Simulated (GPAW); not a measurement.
# How the form of the self-energy moves the gap of AlAs (F-43m)

Aim: compare treatments of exchange, screening and correlation for the gap of AlAs (F-43m).

Calculated with GPAW 26.7.0; PBE and many-body steps on it, plane waves.

**What was measured.**

- Gap 3.018 eV: lowest direct gap at Gamma; earlier measurement quoted from literature, technique not stated; 300 K; bulk crystal (pure AlAs, literature value used as model input) (quoted in “Simultaneous Measurement of Mid-Infrared Refractive Indices in Thin-Film Heterostructures: Methodology and Results for GaAs/AlGaAs”, 2023, arxiv:2301.08293).

Report form: the programs' logs are mostly left out.

### 1. The starting structure

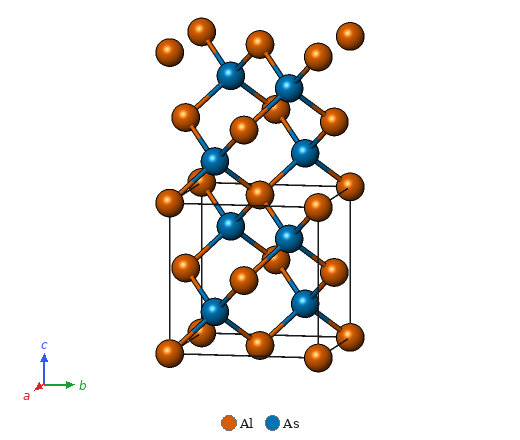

The cell as given, slightly off an axis (aluminium orange, arsenic blue). 1×1×2 cells are drawn. This picture shows the conventional cell, with its axes. Bonds to atoms that aren't drawn are left out. Some periodic images of atoms are drawn too.

Structure file:

```cif
data_structure
_symmetry_space_group_name_H-M 'P 1'
_symmetry_Int_Tables_number 1
_cell_length_a 4.0028
_cell_length_b 4.0028
_cell_length_c 4.0028
_cell_angle_alpha 60.000
_cell_angle_beta 60.000
_cell_angle_gamma 60.000
_cell_volume 45.35
loop_
_atom_site_label
_atom_site_type_symbol
_atom_site_fract_x
_atom_site_fract_y
_atom_site_fract_z
_atom_site_occupancy
Al1 Al 0.00000 0.00000 0.00000 1
As2 As 0.25000 0.25000 0.25000 1
```

The cell and positions come from the Crystallography Open Database and are kept as given unless a step says otherwise.

### 2. Empty states on the mesh, 6×6×6 mesh, 248 bands

This step: GPAW 26.7.0; DFT, PBE, plane waves, PAW.

The sums over transitions need many empty states on a uniform mesh; this step solves for them.

run.py

```python
import json
import numpy as np
from gpaw.mpi import world
from gpaw import GPAW

calc = GPAW('gs.gpw').fixed_density(kpts={'size': (6, 6, 6), 'gamma': True},
    parallel={'domain': 1, 'band': 1},
    txt='nscf.txt')
calc.diagonalize_full_hamiltonian(nbands=248)
calc.write('full.gpw', mode='all')
res = {}
kpts = calc.get_ibz_k_points()
res['kpts'] = kpts
res['eigenvalues'] = [calc.get_eigenvalues(kpt=k) for k in range(len(kpts))]
res['n_electrons'] = calc.get_number_of_electrons()

if world.rank == 0:
    with open('result.json', 'w') as f:
        json.dump(res, f, default=lambda x: x.tolist())
```

The run is started by

```sh
> mpirun -n 8 gpaw python run.py
```

Run time: 4.5 s. Hardware: 8 MPI ranks of Intel Xeon 6975P-C (Granite Rapids), shared host; peak memory 1.9 GiB.

Numbers from this step:

| Property | Result |
| --- | --- |
| gap | 1.432 eV |
| k of the valence top | 0, 0, 0 |
| k of the conduction bottom | 0.5, 0.5, 0 |
| least direct gap | 2.064 eV |
| k points computed | 16 |
| lowest point of the top converged band, above the valence top | 160.9819 eV |

On this mesh the gap is 1.432 eV.

### 3. G0W0, Godby-Needs plasmon pole

Now the one-shot GW correction: screening in the RPA, then the self-energy of the levels asked for.

This step: G0W0 with a vertex from the rALDA kernel on PBE, plane waves, PAW.

run.py

```python
import json
import numpy as np
from gpaw.mpi import world
from gpaw.response.g0w0 import G0W0

gw = G0W0('full.gpw',
    filename='gw',
    kpts=[0, 12],
    bands=(2, 6),
    ecut=175,
    nbands=238,
    integrate_gamma='WS',
    ppa=True,
    xc='rALDA',
    fxc_mode=None,
    fxc_modes=['GWP', 'GWS', 'GWG'],
    do_GW_too=True)
gw.calculate()
res = {mode: {k: v for k, v in r.items() if k != 'sigma_eskwn'}
       for mode, r in gw.all_results.items()}

if world.rank == 0:
    with open('result.json', 'w') as f:
        json.dump(res, f, default=lambda x: x.tolist())
```

The run is started by

```sh
> mpirun -n 8 gpaw python run.py
```

It took 12 min on 8 MPI ranks; peak memory 5.3 GiB; 74 min of CPU time.

This step gave:

| Quantity | Value |
| --- | --- |
| gap with the vertex in the polarisability | 1.944 eV |
| gap with the vertex in the self-energy | 2.170 eV |
| gap with the vertex in both | 2.090 eV |
| G0W0 gap on the points computed | 2.037 eV |
| least direct G0W0 gap on the computed points | 3.100 eV |
| Z at the valence top | 0.7827 |
| Z at the conduction bottom | 0.8002 |
| starting gap on the mesh | 1.432 eV |
| k of the valence top | 0, 0, 0 |
| k of the conduction bottom | 0.5, 0.5, 0 |

The gap on the mesh goes from 1.43 eV to 2.04 eV, a correction of +0.60 eV.

### 4. G0W0 with rALDA vertex

Changes to run.py since step 3:

```diff
@@ -9,4 +9,4 @@
     bands=(2, 6),
-    ecut=175,
-    nbands=238,
+    ecut=105,
+    nbands=110,
     integrate_gamma='WS',
@@ -14,5 +14,3 @@
     xc='rALDA',
-    fxc_mode=None,
-    fxc_modes=['GWP', 'GWS', 'GWG'],
-    do_GW_too=True)
+    fxc_mode='GWG')
 gw.calculate()
```

The run is started by

```sh
> mpirun -n 8 gpaw python run.py
```

It took 99 s on 8 MPI ranks; peak memory 3.5 GiB.

Numbers from this step:

- quasiparticle gap on the points computed: 2.065 eV
- least direct quasiparticle gap on the computed points: 3.072 eV
- Z at the valence top: 0.7908
- Z at the conduction bottom: 0.8125
- starting gap on the mesh: 1.432 eV
- k of the valence top: 0, 0, 0
- k of the conduction bottom: 0.5, 0.5, 0

Against G0W0 in GPAW (6×6×6 mesh, 238 bands, screening to 175 eV, Godby-Needs plasmon pole), the gap moves by +0.028 eV.

### 5. Side by side

Times are wall times on 8 MPI ranks of Intel Xeon 6975P-C (Granite Rapids), shared host, good to a factor of about two.

```tsv
run	mesh	bands	screening cutoff (eV)	DFT gap (eV)	gap on the mesh (eV)	direct (eV)	time
G0W0, Godby-Needs plasmon pole	6×6×6	238	175	1.432	2.037	3.100	12 min
G0W0 with rALDA vertex	6×6×6	110	105	1.432	2.065	3.072	99 s
```

### 6. Outcome

| Item | Value |
| --- | --- |
| G0W0, Godby-Needs plasmon pole | 2.037 eV |
| G0W0 with rALDA vertex | 2.065 eV |
| known limits | not at the basis limit; no spin-orbit coupling |

In words: G0W0 with rALDA vertex: +0.028 eV against G0W0, Godby-Needs plasmon pole, at other bands or cutoff, so not like for like. With the rALDA kernel as a vertex the gap is 1.94 eV (in the polarisability), 2.17 eV (in the self-energy) and 2.09 eV (in both), against 2.04 eV without. Against experiment, by G0W0, Godby-Needs plasmon pole: the direct gap of 3.10 eV lies +0.08 eV from the measured 3.018 eV (direct, 300 K, quoted 2023). An exciton line or allowed optical edge lies below the quasiparticle gap by the binding energy; a forbidden edge can push the onset above it. These are gaps on the mesh, at modest bands and cutoff. The calculation has static nuclei and no excitons; a measured gap holds zero-point and thermal motion, which mostly lowers it. Bands and cutoff are finite, so the gap is not at the basis limit. The miss can reach some tenths of an eV and take either sign; the mesh is an error of its own. These stock PAW sets were not made for GW; the filled d or f shell of As lies in the frozen core, which bears on start and correction. In the G0W0 runs levels were corrected at 2 k points alone, so a gap called «on the mesh» is the least over those, and an edge elsewhere would be missed. The many-body steps are scalar-relativistic: spin-orbit coupling is not in them.

[Paths, hosts, dates, memory and timing lines, banners, echoed tables and standing remarks are left out of the program output.]

[Logs are printed without paths, hosts, clocks, repeated set-up lines and the standing remarks that a program may print on its own settings, such as how far it seeks lower states.]

[Runs of the session that timed out or met a known fault of the program may be left out.]

[Hosts, paths, dates, database ids (printed as entryN), source tags and the programs' standing remarks are cut or masked in the printed files.]
